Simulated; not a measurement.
# The vacancy V_Na (site 2) in Na3BrO (Pm-3m) at charge +1, part 2 of 2

One charge state (+1) of a vacancy in Na3BrO (Pm-3m), run in a cell of 60 host atoms with 1 Na taken out.

Plane-wave PAW DFT, PBEsol; relaxation and single points of a defect supercell at fixed charge in a uniform background.

So far: The starting structure; Geometry, PBEsol.

## Step 2: Geometry, PBEsol (continued)

Level of this step: plane-wave PAW DFT, PBEsol; relaxation of all atoms of a defect supercell at fixed charge in a uniform background.

Relaxation path:

| step | energy less that of the first step (eV) | largest force component (eV/Å) |
| --- | --- | --- |
| 1 | 0.0000 | 0.8514 |
| 2 | -0.3910 | 0.2452 |
| 3 | -0.5415 | 0.0373 |
| 4 | -0.5506 | 0.0118 |

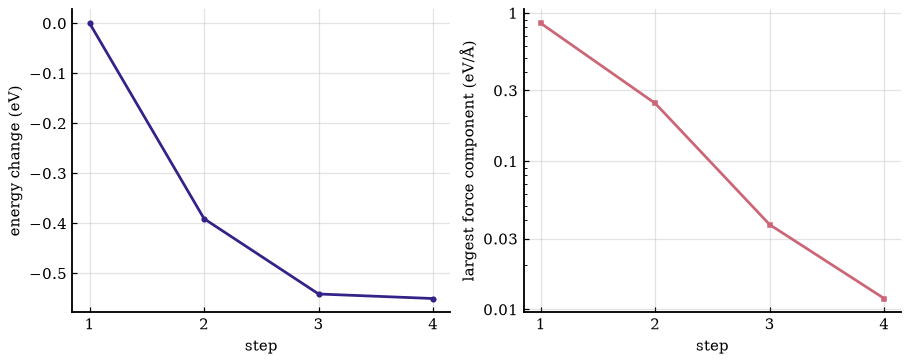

Energy and largest force along the relaxation.

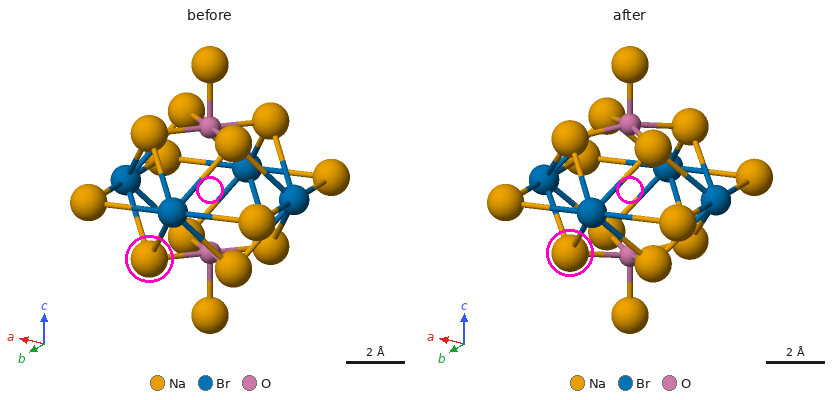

Before and after: the atoms that start within 5 Å of the centre. Na35, which moves most, is ringed if it is among them. A ring with no atom in it marks the empty centre.

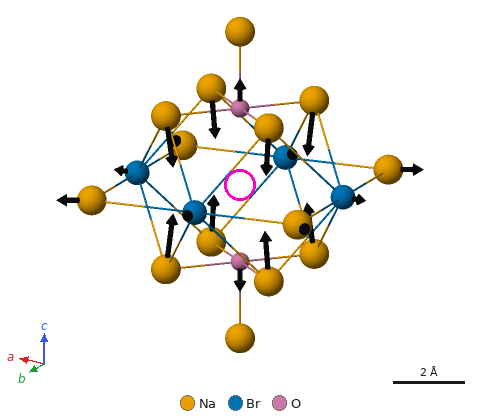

Displacements in the relaxation from the typed sites near the centre, exaggerated, the mean shift taken out; the longest in the cell stands for 0.21 Å. A ring marks the centre wherever it is empty.

The atoms that moved most (Å, from the sites as typed, ahead of the random displacement, the mean shift of all atoms taken out):

| atom | dx | dy | dz | length |
| --- | --- | --- | --- | --- |
| Na35 | 0.001 | -0.028 | 0.205 | 0.207 |
| Na20 | -0.003 | 0.028 | -0.204 | 0.206 |
| Na50 | 0.001 | -0.028 | -0.194 | 0.196 |
| Na5 | -0.001 | 0.028 | 0.192 | 0.195 |
| Na46 | 0.028 | 0.000 | -0.181 | 0.183 |
| Na3 | -0.027 | 0.001 | 0.179 | 0.181 |
| Na31 | 0.028 | 0.003 | 0.176 | 0.179 |
| Na18 | -0.028 | -0.004 | -0.175 | 0.178 |

The largest force component ends at 0.0118 eV/Å, within the tolerance of 0.02 eV/Å. The energy fell by 0.55 eV, counted from the randomly displaced start.

Neighbours of the ideal centre at the end:

| atom | distance (Å) |
| --- | --- |
| O29 | 2.379 |
| O15 | 2.380 |
| Na20 | 3.046 |
| Na35 | 3.053 |
| Na5 | 3.054 |
| Na50 | 3.061 |
| Na46 | 3.065 |
| Na31 | 3.068 |
| Na3 | 3.069 |
| Na18 | 3.070 |

## Step 3: Single point on the relaxed structure

The relaxed structure is kept and the sampling changed to a 2×2×2 shifted mesh. This run also reports how far each state near the gap is spread, and the spin density at the nuclei.

The sampling is now a 2×2×2 shifted mesh.

The input, qp1_M2.point/input.yaml:

```yaml
crystal:
  checkpoint: "../qp1_M2.relax.run"
  host: checkpoint
total_charge: 1
basis:
  ecutwfc: 420
  xc_grid: 2
hamiltonian:
  xc: pbesol
kpoints:
  mp_grid: { grid: [2, 2, 2], shift: [0.5, 0.5, 0.5] }
magnetization:
  spin_polarized: true
  initial_magnetization: 2
  spin_locking: { lock_magnetization: hard }
scf:
  occupations: { method: fermi_dirac, width: 0.01 }
  max_iter: 60
output:
  forces: true
  eigenvalues: true
  charged_corrections:
    epsilon: 3.26
    static_epsilon: 9.4
    defect_position: [0.666667, 0.416667, 0.5]
  eigenstates: { localisation: true }
  populations: true
  efg: {}
checkpoint:
  read: "../qp1_M2.relax.run"
  write: "../qp1_M2.point.run"
  compress: false
  write_wavefunctions: false
  write_every: 100000
```

Launch:

```console
dft run input.yaml --threads 4 --pin off --max-ram 7536MiB --backend cpu --events-out ev --progress --plain --runs-dir out
```

Numbers of over 12 decimals in the logs are rounded to 6 here.

The program printed:

```text
[...]
crystal.checkpoint: the structure is that of <dir>, a `relax` run, at its step 4: its result, under pbesol at a charge of 1 e; 59 atoms read, 0 with a starting moment; crystal.structure_sha256 for this input is
[...]
Crystal: 59 atoms, lattice volume = 1124.429 Å³
Basis set: ecut = 420 eV, 22007 PW (Γ), exchange–correlation on 144×180×128 points (8 copies of the dense FFT grid, shifted against one another)
Bands: 295, of which v1, the nominal top of the filled ones, is band 235 counted from 1 (234 counted from 0)
Symmetry: 1 space group operations
[...]
k-points: 4 of 8 (time reversal used)
[...]
Stability of the state it starts from, as read at its close in the collinear treatment: not read negative (Ritz values of 1 − χ₀K, real part plus size of imaginary part, from 0.71 to 0.82, by its mixing steps under no symmetry); [...]
Starting moments: Σ|m| = 2 μB on 59 of 59 sites; this step starts from the density that it was given
[...]
iter 1 solved again at ethr=1.48e-5 eV; its pass at ethr=3.10e-3 eV (dr2=6.97e-2 eV) is discarded
SCF iter   1: F=—  HF=-91276.158406 eV  |F-HF|=—  |Δ(HF+E_count)|=         —  Δρ=3.34e-3 (↑7.10e-5 ↓3.34e-3)  dr2=6.86e-2  dr2_m=2.93e-2  M=2.000 μB ∫|m|=2.188 μB  β_m=0.30  ethr=1.48e-5  ⟨swp⟩=5.5  Hψ=13774  notcnv=0
[...]
spin=Collinear: Kerker preconditioning applied to the charge; magnetization (m = ρ↑ − ρ↓) channel mixes plain (no charge-response kernel on spin).
SCF iter   2: F=—  HF=-91276.159383 eV  |F-HF|=—  |Δ(HF+E_count)|=   9.78e-4  Δρ=2.28e-3 (↑3.04e-4 ↓2.28e-3)  dr2=2.74e-2  dr2_m=1.37e-2  M=2.000 μB ∫|m|=2.185 μB  β_m=0.43  ethr=1.46e-5  ⟨swp⟩=2.0  Hψ=2845  notcnv=0
[...]
SCF iter  28: F=-91276.161075 eV  HF=-91276.161075 eV  |F-HF|=2.21e-8  |Δ(HF+E_count)|=   2.02e-9  Δρ=7.50e-7 (↑4.13e-7 ↓7.50e-7)  dr2=2.74e-8  dr2_m=9.23e-10  M=2.000 μB ∫|m|=2.185 μB  ethr=1.43e-11  ⟨swp⟩=2.2  Hψ=4318  notcnv=0
SCF 1 converged in 28 iterations: F = -91276.161075 eV  dr2 = 2.74e-8
[...]
SCF converged after 28 iterations
[...]
Magnetization: 2.0000 μB (236.0000 up, 234.0000 down)
Absolute magnetization: 2.1880 μB (∫|ρ↑−ρ↓|, with the PAW one-centre terms)
[...]
Per-site moments (μB) at R_I (Å): [(0.000202847, 0.939140), (0.000336865, 0.937621), (-0.00054515, 0.933088), [... 56 left out ...]
Free energy (F): -91276.161075 eV
[...]
Internal energy: -91276.147797 eV  (E = F + TS)
E sigma→0 (E₀):  -91276.154436 eV
Entropy (-TS):   -0.013278 eV (-0.225 meV/atom)
Fermi energy:    3.189474 (↑ 4.548610, ↓ 3.189474) eV
[...]
--- Forces (eV/Å), atoms counted from 1 ---
  atom   1  Na     0.00928355    -0.00005011    -0.00597585
  atom   2  Na    -0.00612141    -0.00012443     0.00104910
  atom   3  Na    -0.00385891     0.00390107    -0.00385507
  [... 1 atom left out ...]
  atom   5  Na    -0.00345988    -0.00561724    -0.00398708
  [... 9 atoms left out ...]
  atom  15  O      0.00298546    -0.00138029    -0.00516339
  [... 2 atoms left out ...]
  atom  18  Na    -0.00046867     0.00601615    -0.00160075
  [... 1 atom left out ...]
  atom  20  Na    -0.00157939    -0.00404076     0.00967164
  [... 8 atoms left out ...]
  atom  29  O     -0.00432087    -0.00143995     0.00722672
  [... 1 atom left out ...]
  atom  31  Na    -0.00081345    -0.00444239     0.00214582
  [... 3 atoms left out ...]
  atom  35  Na     0.00360729     0.00422521    -0.01004828
  [... 10 atoms left out ...]
  atom  46  Na     0.00237626    -0.00328880     0.00378166
  [... 3 atoms left out ...]
  atom  50  Na     0.00390535     0.00556635     0.00370501
  [... 9 atoms left out ...]
  max |Σ_I F_I| component: 8.77e-6 eV/Å
--- PAW observables at the nuclei: V_zz in 10²¹ V/m², potentials from the cell's mean, atoms counted from 1 ---
  [... 4 lines on atoms farther from the defect left out ...]
  atom   3  Na V_zz =    -3.657218   η = 0.0374   by run symmetry: allowed
            electrostatic potential = -976.346390 V   contact ρ = 5876.712407 e/Å³   contact ρ_s (e/Å³): all electrons -0.056815, valence -0.054838
  [... 2 lines on atoms farther from the defect left out ...]
  atom   5  Na V_zz =    -3.593575   η = 0.0379   by run symmetry: allowed
[...]
atom  15  O  V_zz =    +9.840132   η = 0.0165   by run symmetry: allowed
[...]
atom  18  Na V_zz =    -3.665853   η = 0.0368   by run symmetry: allowed
[...]
atom  20  Na V_zz =    -3.579964   η = 0.0397   by run symmetry: allowed
[...]
atom  29  O  V_zz =    +9.840754   η = 0.0165   by run symmetry: allowed
[...]
atom  31  Na V_zz =    -3.666994   η = 0.0369   by run symmetry: allowed
[...]
atom  35  Na V_zz =    -3.578162   η = 0.0397   by run symmetry: allowed
[...]
atom  46  Na V_zz =    -3.656284   η = 0.0374   by run symmetry: allowed
[...]
atom  50  Na V_zz =    -3.595208   η = 0.0378   by run symmetry: allowed
[...]
--- Charged-cell corrections in eV (Makov–Payne, q = +1.000 e, ε = 3.260 of the electrons, 9.400 with the ions) ---
[...]
E_corr1          = +0.589695  (monopole, q²α_M/2εL)
  F Makov-Payne    = n/a  (the rows are of the electrons' constant alone; dft place-levels tells what screens the charge)
[...]
--- Band table (eV; the first three rows and the last of 8) ---
[...]
[... further k-points left out ...]
--- Löwdin populations: 59 sites ---
  site symbol       q [e]    m [muB]
     0     Na      8.3290    -0.0030
     1     Na      8.3282    -0.0030
     2     Na      8.3164    -0.0048
  [... 1 atom left out ...]
     4     Na      8.3170    -0.0049
  [... 9 atoms left out ...]
    14      O      7.0598     0.4407
  [... 2 atoms left out ...]
    17     Na      8.3164    -0.0048
  [... 1 atom left out ...]
    19     Na      8.3171    -0.0048
  [... 8 atoms left out ...]
    28      O      7.0597     0.4407
  [... 1 atom left out ...]
    30     Na      8.3164    -0.0048
  [... 3 atoms left out ...]
    34     Na      8.3171    -0.0048
  [... 10 atoms left out ...]
    45     Na      8.3164    -0.0048
  [... 3 atoms left out ...]
    49     Na      8.3170    -0.0049
  [... 9 atoms left out ...]
  spilling = 0.004106 (of n_electrons = 470.000000)
```

It took 3.7 min on 4 threads of Intel Xeon 6975P-C (Granite Rapids), shared host; peak memory 6.2 GiB; 14 min of CPU time.

Under PBEsol at a 2×2×2 shifted mesh the largest force component on this structure is 0.02 eV/Å.

From eigenstates.tsv, first k-point; energies on the run's zero. The participation number counts the atoms that a state is spread over, of 59; bands count from 0.

| spin | band | energy (eV) | occupation | participation | largest share on | share |
| --- | --- | --- | --- | --- | --- | --- |
| down | 229 | 3.112 | 1.00 | 13.8 | O57 | 0.12 |
| down | 230 | 3.116 | 1.00 | 13.4 | O42 | 0.13 |
| down | 231 | 3.135 | 1.00 | 11.8 | O27 | 0.11 |
| down | 232 | 3.142 | 0.99 | 12.8 | O43 | 0.12 |
| down | 233 | 3.180 | 0.72 | 15.4 | O14 | 0.10 |
| down | 234 | 3.186 | 0.59 | 14.5 | O42 | 0.10 |
| down | 235 | 3.255 | 0.00 | 4.2 | O15 | 0.34 |
| down | 236 | 6.244 | 0.00 | 57.0 | Na33 | 0.02 |
| down | 237 | 6.795 | 0.00 | 56.8 | Br11 | 0.02 |
| down | 238 | 7.207 | 0.00 | 56.1 | Br12 | 0.02 |
| down | 239 | 7.498 | 0.00 | 53.2 | Na23 | 0.03 |
| up | 230 | 2.981 | 1.00 | 12.9 | O42 | 0.12 |
| up | 231 | 2.989 | 1.00 | 13.1 | O28 | 0.12 |
| up | 232 | 3.002 | 1.00 | 11.2 | O28 | 0.12 |
| up | 233 | 3.018 | 1.00 | 11.6 | O58 | 0.12 |
| up | 234 | 3.048 | 1.00 | 14.2 | O28 | 0.10 |
| up | 235 | 3.065 | 1.00 | 14.0 | O14 | 0.10 |
| up | 236 | 6.225 | 0.00 | 56.9 | Na33 | 0.02 |
| up | 237 | 6.775 | 0.00 | 56.7 | Br11 | 0.02 |
| up | 238 | 7.187 | 0.00 | 56.0 | Br12 | 0.02 |
| up | 239 | 7.467 | 0.00 | 53.5 | Na23 | 0.03 |
| up | 240 | 7.881 | 0.00 | 54.7 | Br39 | 0.03 |

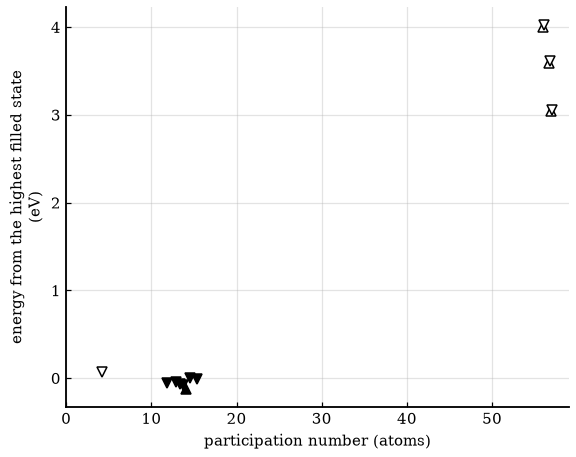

States next to the filling edge at the first k-point: energy against spread. Filled marks are occupied, open marks empty; triangles up and down are the spins.

Valence electrons by atom (Löwdin), nearest atoms first, with the excess over far atoms of the same element, which can also hold differences between inequivalent host sites (the log counts sites from 0):

| atom | distance from the centre (Å) | electrons | excess |
| --- | --- | --- | --- |
| O29 | 2.38 | 7.060 | -0.153 |
| O15 | 2.38 | 7.060 | -0.153 |
| Na20 | 3.05 | 8.317 | -0.011 |
| Na35 | 3.05 | 8.317 | -0.011 |
| Na5 | 3.05 | 8.317 | -0.011 |
| Na50 | 3.06 | 8.317 | -0.011 |
| Na46 | 3.07 | 8.316 | -0.012 |
| Na31 | 3.07 | 8.316 | -0.012 |

The largest moments in the atoms' spheres: O29 0.36, O15 0.36, O44 0.11, O59 0.11, O27 0.10, O43 0.10 μB.

Isotropic hyperfine couplings from the contact spin densities (Fermi contact term with core polarisation, no dipolar part), the largest:

| atom | isotope | distance from the centre (Å) | contact spin density (e/Å³) | A (MHz) |
| --- | --- | --- | --- | --- |
| Na9 | 23Na | 4.54 | -0.246 | -21.6 |
| Br41 | 79Br | 5.56 | -0.133 | -11.1 |
| Br11 | 79Br | 5.56 | -0.133 | -11.1 |
| Br39 | 79Br | 5.57 | -0.133 | -11.1 |
| Br12 | 79Br | 5.56 | -0.133 | -11.1 |
| Br25 | 79Br | 3.27 | -0.100 | -8.3 |
| Br54 | 79Br | 3.28 | -0.100 | -8.3 |
| Br26 | 79Br | 3.28 | -0.0982 | -8.2 |
| Br56 | 79Br | 3.29 | -0.0981 | -8.2 |
| Br24 | 79Br | 7.17 | -0.0870 | -7.2 |

## Step 4: Results

```yaml
charge: +1
total_moment: 2.00 μB, locked in the input
energy_gained_in_the_first_finished_relaxation_of_this_state_as_set_up: 0.55 eV, from the randomly displaced start
largest_displacement_from_the_ideal_sites: 0.21 Å
atoms_nearest_to_the_centre: O 2.38, O 2.38, Na 3.05, Na 3.05, Na 3.05, Na 3.06, Na 3.07, Na 3.07, Na 3.07, Na 3.07 Å
states_at_the_filling_edge: filled in part
largest_moment_in_an_atom_s_sphere: 0.36 μB on O29; 1 other comes within a tenth of that
```

At charge +1 the cell relaxes by 0.55 eV from its start (a figure that depends in part on that start) in its first finished relaxation; after the last one (PBEsol) atoms stand up to 0.21 Å from the ideal sites. The energy fell by 0.551 eV from the randomly displaced start; against the sites as typed, Na35 ends farthest off, by 0.21 Å, once the mean shift is taken out. Under PBEsol at a 2×2×2 shifted mesh, some levels at the filling edge are filled in part, under a smearing of 0.01 eV. What this leaves open: PBEsol makes the gap too small and tends to spread out bound carriers.

[Logs are printed without paths, hosts, clocks, repeated set-up lines and the standing remarks that a program may print on its own settings, such as how far it seeks lower states.]

[Hosts, paths, dates, database ids (printed as entryN), source tags and the programs' standing remarks are cut or masked in the printed files.]

[A defect's name tells the site on which it was built; relaxed atoms can leave that site.]

[For some hosts the program warned that the k-mesh of the response run may be too coarse for force constants and the static dielectric constant; such warnings are not shown here.]
